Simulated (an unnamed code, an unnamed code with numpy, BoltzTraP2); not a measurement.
# Band extrema and thermoelectric coefficients of SnO2 (Cassiterite), part 3 of 4

Aim: where do the bands of SnO2 (Cassiterite) have their extrema, how heavy are electrons and holes, and what Seebeck coefficient follows?

unnamed code; DFT LDA, scalar-relativistic, plane waves, PAW.

So far, gap on the ground-state mesh (eV): step 2 (a first look on a coarse mesh) 1.13; step 3 (relaxing the atoms, k-mesh 6×6×8, smearing width 0.02 eV) 1.11; step 5 (k-mesh 6×6×8, smearing width 0.01 eV, other band count) 1.11.

**6. Transport from the interpolated bands**

The bands are interpolated by star functions and summed on a fine mesh. With rigid bands and one relaxation time τ, the Seebeck coefficient is free of τ and the conductivities scale with it.

This step: DFT LDA, scalar-relativistic, plane waves, PAW (unnamed code with numpy post-processing).

Numbers from this step:

```yaml
hole_density_of_states_mass_at_300_k: 1.44 m_e, all valleys
electron_density_of_states_mass_at_300_k: 0.193 m_e, all valleys; rough where light
gap_used: 1.112 eV
```

Rigid bands, constant relaxation time; rows that the mesh does not resolve are left out; y agrees with x. Transport, by row, the first 40 of 44 rows:

```
T (K)  doping (cm^-3, + holes)  mu - E_VBM (eV)  S x (uV/K)  S z (uV/K)  sigma/tau x (1/(Ω m s))  sigma/tau z (1/(Ω m s))  kappa_e/tau x (W/(m K s))  kappa_e/tau z (W/(m K s))  S² sigma/tau x (W/(m K² s))  S² sigma/tau z (W/(m K² s))  R_H, B along z (cm³/C)  Lorenz number (1e-8 V²/K²)  conductivity mass (m_e)  minority/majority carriers  mean S with tau ~ 1/DOS (uV/K)
  300                 -1.00e21            2.344        -7.6        -9.9                  6.80e19                  8.04e19                    4.89e14                    5.76e14                       3.92e9                       7.85e9                -0.00618                        2.39                     0.39                    1.80e-41                            -1.2
  300                 -3.00e20            1.768       -15.9       -19.5                  2.56e19                  3.14e19                    1.92e14                    2.32e14                       6.47e9                      1.20e10                  -0.021                        2.48                    0.307                    2.90e-31                            -6.8
  300                 -1.00e20            1.464       -30.2       -30.6                  1.04e19                  1.26e19                    7.54e13                    8.72e13                       9.48e9                      1.18e10                 -0.0626                        2.38                    0.254                    1.10e-25                           -12.9
  300                 -3.00e18            1.133      -195.1      -196.3                  4.02e17                  4.51e17                    2.33e12                    2.65e12                      1.53e10                      1.74e10                   -2.08                        1.94                    0.202                    1.30e-18                          -147.2
  300                 -1.00e18            1.097      -282.3        -284                  1.36e17                  1.52e17                    7.62e11                    8.58e11                      1.08e10                      1.22e10                   -6.25                        1.88                      0.2                    1.60e-17                          -228.1
  300                 -1.00e17            1.034        -477      -479.2                  1.36e16                  1.52e16                    7.54e10                    8.44e10                       3.10e9                       3.50e9                   -62.4                        1.84                    0.199                    1.90e-15                          -420.2
  300                  1.00e17           0.1569       736.4       738.3                  2.06e15                  1.48e15                    1.13e10                     8.29e9                       1.12e9                       8.06e8                    62.9                        1.85                     1.51                    1.90e-15                           681.6
  300                  1.00e18           0.0972       538.1       540.1                  2.06e16                  1.48e16                    1.13e11                    8.29e10                       5.95e9                       4.31e9                    6.29                        1.85                     1.51                    1.90e-17                           483.5
  300                  3.00e18           0.0684       443.9       445.9                  6.16e16                  4.43e16                    3.41e11                    2.49e11                      1.21e10                       8.81e9                     2.1                        1.85                     1.51                    2.10e-18                           389.4
  300                  1.00e19           0.0359       341.7       343.6                  2.05e17                  1.47e17                    1.14e12                    8.34e11                      2.39e10                      1.74e10                   0.629                        1.87                     1.52                    1.80e-19                           287.8
  300                  3.00e19           0.0036       251.1         253                  6.07e17                  4.38e17                    3.45e12                    2.53e12                      3.83e10                      2.80e10                    0.21                         1.9                     1.53                    1.70e-20                           198.8
  300                  1.00e20          -0.0404       160.5       162.4                  1.96e18                  1.42e18                    1.17e13                    8.64e12                      5.05e10                      3.74e10                  0.0629                        2.01                     1.58                    9.20e-22                           112.3
  300                  3.00e20          -0.1004        94.9        97.2                  5.46e18                  4.00e18                    3.54e13                    2.66e13                      4.92e10                      3.78e10                   0.021                        2.18                      1.7                    3.00e-23                              54
  300                  1.00e21          -0.2119        48.9        55.7                  1.54e19                  1.19e19                    1.07e14                    8.60e13                      3.70e10                      3.70e10                 0.00629                        2.33                     1.97                    1.20e-25                            18.7
  600                 -3.00e20            1.763       -33.4       -33.5                  2.58e19                  3.14e19                    3.72e14                    4.50e14                      2.87e10                      3.52e10                 -0.0209                         2.4                    0.306                    7.10e-16                           -12.9
  600                 -1.00e20            1.456         -60       -61.6                  1.03e19                  1.22e19                    1.41e14                    1.68e14                      3.69e10                      4.65e10                 -0.0626                        2.29                    0.258                    8.00e-13                           -30.3
  600                 -3.00e19            1.266      -114.3      -116.7                  3.48e18                  4.04e18                    4.39e13                    5.14e13                      4.55e10                      5.51e10                  -0.209                        2.11                     0.23                    1.10e-10                           -75.3
  600                 -1.00e19            1.162        -187      -189.5                  1.23e18                  1.41e18                    1.43e13                    1.67e13                      4.29e10                      5.05e10                  -0.628                        1.96                    0.219                     2.40e-9                          -141.6
  600                 -3.00e18            1.082      -281.5        -284                  3.77e17                  4.30e17                    4.23e12                    4.90e12                      2.99e10                      3.47e10                   -2.09                        1.88                    0.214                     3.70e-8                          -230.8
  600                 -1.00e18             1.02      -373.3      -375.9                  1.27e17                  1.44e17                    1.40e12                    1.62e12                      1.77e10                      2.04e10                   -6.28                        1.85                    0.213                     3.70e-7                          -320.6
  600                 -1.00e17           0.8981      -570.4        -573                  1.27e16                  1.44e16                    1.40e11                    1.62e11                       4.14e9                       4.74e9                   -62.8                        1.85                    0.212                     3.90e-5                          -516.8
  600                  1.00e17           0.3731       833.8       840.8                  1.81e15                  1.34e15                    2.12e10                    1.80e10                       1.26e9                       9.49e8                    63.8                        2.02                      1.7                     3.90e-5                           758.6
  600                  1.00e18            0.254       636.1       643.4                  1.81e16                  1.34e16                    1.96e11                    1.62e11                       7.33e9                       5.56e9                    6.39                        1.86                      1.7                     3.90e-7                           574.2
  600                  3.00e18           0.1969       541.6       548.9                  5.43e16                  4.02e16                    5.88e11                    4.87e11                      1.59e10                      1.21e10                    2.13                        1.86                      1.7                     4.30e-8                           479.8
  600                  1.00e19           0.1339       438.4       445.8                  1.81e17                  1.34e17                    1.96e12                    1.63e12                      3.47e10                      2.66e10                   0.639                        1.87                     1.71                     3.80e-9                           376.8
  600                  3.00e19           0.0747       345.3       352.8                  5.39e17                  4.00e17                    5.88e12                    4.89e12                      6.42e10                      4.98e10                   0.213                        1.88                     1.72                    4.10e-10                           284.1
  600                  1.00e20           0.0044       246.7       254.8                  1.76e18                  1.31e18                    1.96e13                    1.64e13                      1.07e11                      8.53e10                   0.064                        1.92                     1.75                    3.10e-11                           186.8
  600                  3.00e20          -0.0736       164.9         175                  5.01e18                  3.80e18                    5.82e13                    4.98e13                      1.36e11                      1.16e11                  0.0213                           2                     1.84                    2.30e-12                             108
  600                  1.00e21          -0.1953        93.5       109.6                  1.44e19                  1.17e19                    1.82e14                    1.65e14                      1.26e11                      1.41e11                 0.00641                        2.17                     2.08                    6.60e-14                            42.4
  900                 -3.00e20            1.755         -50       -49.8                  2.56e19                  3.11e19                    5.41e14                    6.51e14                      6.38e10                      7.71e10                 -0.0209                        2.34                    0.308                    1.40e-10                           -20.4
  900                 -1.00e20            1.443         -88       -90.1                  1.01e19                  1.20e19                    1.99e14                    2.37e14                      7.80e10                      9.76e10                 -0.0629                        2.19                    0.263                     2.30e-8                           -48.4
  900                 -3.00e19             1.24      -156.7      -159.5                  3.36e18                  3.92e18                    6.05e13                    7.14e13                      8.24e10                      9.99e10                   -0.21                        2.01                    0.238                     1.10e-6                          -109.3
  900                 -1.00e19            1.117      -237.6      -240.7                  1.17e18                  1.35e18                    2.00e13                    2.35e13                      6.59e10                      7.83e10                  -0.631                        1.91                    0.229                     1.60e-5                          -186.4
  900                 -3.00e18             1.01      -335.9      -339.1                  3.56e17                  4.11e17                    5.97e12                    7.01e12                      4.02e10                      4.73e10                    -2.1                        1.87                    0.226                     2.10e-4                          -282.4
  900                 -1.00e18           0.9205      -428.5      -431.7                  1.20e17                  1.38e17                    2.06e12                    2.39e12                      2.20e10                      2.57e10                    -6.3                        1.92                    0.225                       0.002                          -374.4
  900                 -1.00e17           0.7523      -581.3      -594.2                  1.43e16                  1.64e16                    9.01e11                    8.12e11                       4.84e9                       5.78e9                   -51.6                        6.46                        -                        0.15                            -557
  900                  1.00e17           0.6037         6.8      -145.1                  3.93e15                  3.84e15                    2.49e12                    2.36e12                       183000                     80800000                   -88.9                        69.8                        -                        0.15                          -669.7
  900                  1.00e18           0.4372       672.1       676.8                  1.61e16                  1.27e16                    8.55e11                    9.40e11                       7.28e9                       5.81e9                    5.66                        6.56                     1.89                       0.002                           204.5
  900                  3.00e18            0.352       599.9       615.1                  4.76e16                  3.72e16                    9.75e11                    9.64e11                      1.71e10                      1.41e10                    2.16                        2.45                     1.92                     2.20e-4                           472.2
  900                  1.00e19           0.2581         499       515.5                  1.58e17                  1.24e17                    2.64e12                    2.49e12                      3.94e10                      3.29e10                   0.657                        1.96                     1.92                     2.00e-5                           425.3
```

Mean of the diagonal. The Seebeck coefficient by p-type doping:

```
p-type doping (cm^-3)  300 K (μV/K)  600 K (μV/K)  900 K (μV/K)
               1.0e17           737           836         -43.8
               1.0e18           539           638           674
               3.0e18           445           544           605
               1.0e19           342           441           504
               3.0e19           252           348           411
               1.0e20           161           249           310
               3.0e20          95.7           168           224
               1.0e21          51.2          98.9           144
```

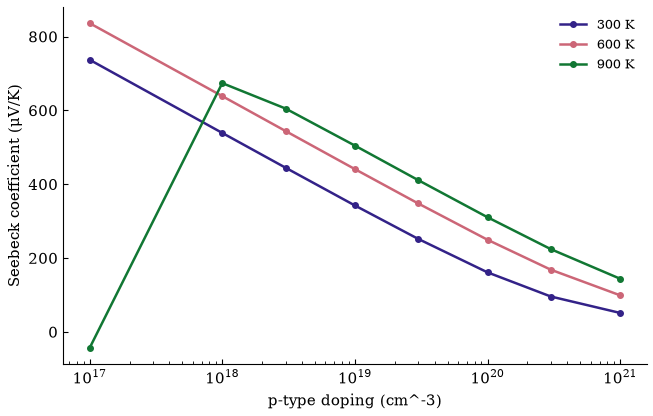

Seebeck coefficient against p-type doping.

The density of states has structure finer than the step of the table below, so its rows give means over 0.25 eV, whole bins alone (the curve runs from -1.5 to 2.6 eV). Peaks (eV: height): -1.260: 10.4, -1.100: 8.91, -0.780: 12.6.

The density of states by energy, zero at the valence-band maximum; means over each step:

```csv
energy (eV),density of states (states/eV/cell)
-1.25,8.40
-1.00,8.18
-0.75,8.16
-0.50,2.06
-0.25,0.724
0.00,0.109
0.25,0
0.50,0
0.75,0
1.00,1.6e-4
1.25,0.0174
1.50,0.0375
1.75,0.0593
2.00,0.0802
2.25,0.106
```

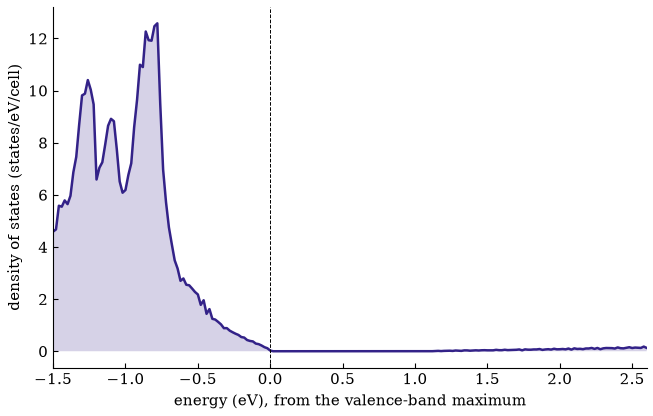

Density of states against energy.

The hot, lightly doped rows show conduction by both carriers. Its onset is set by the gap, which a semilocal level does not get right.

Settings: bands on 10×10×16 points, 1241 star functions (5 a point), sums on 60×60×90; no shift of the gap.

The thermal density-of-states mass of electrons, 0.19 mₑ, agrees with 0.20 mₑ from the curvature and the valley count.

Wall times in the study that this comes from, which may hold more runs than are used here (LDA, SnO2, 6 atoms), all on 4 threads of Arm Neoverse V2, shared host:

| program | run | k-mesh | cutoff | dense mesh | runs | wall time |
| --- | --- | --- | --- | --- | --- | --- |
| unnamed code | SCF | 4×4×6 | 420 eV | – | 1 | 0.93 s |
| unnamed code | relaxation of atoms | 6×6×8 | 420 eV | – | 1 | 5.7 s |
| unnamed code | SCF, dense-mesh levels and bands, from a saved state | 6×6×8 | 420 eV | 10×10×16 | 1 | 5.7 s |
| unnamed code | SCF and states at listed k-points, from a saved state | 6×6×8 | 420 eV | – | 1 | 3.6 s |
| BoltzTraP2 | BoltzTraP2 interpolation and integration | – | – | 10×10×16 | 1 | 4.7 s |
| unnamed code | relaxation of atoms and states at listed k-points | 6×6×8 | 420 eV | – | 6 | 4.1 to 6.9 s each |
| unnamed code | DFPT phonons | 6×6×8 | 420 eV | – | 1 | 72 s |

(Part 3 of 4 ends here.)

[Launcher and loader lines and one remark on files are left out of these logs.]

[Logs are printed without paths, hosts, clocks, repeated set-up lines and the standing remarks that a program may print on its own settings, such as how far it seeks lower states.]

[Hosts, paths, dates, database ids (printed as entryN), source tags and the programs' standing remarks are cut or masked in the printed files.]
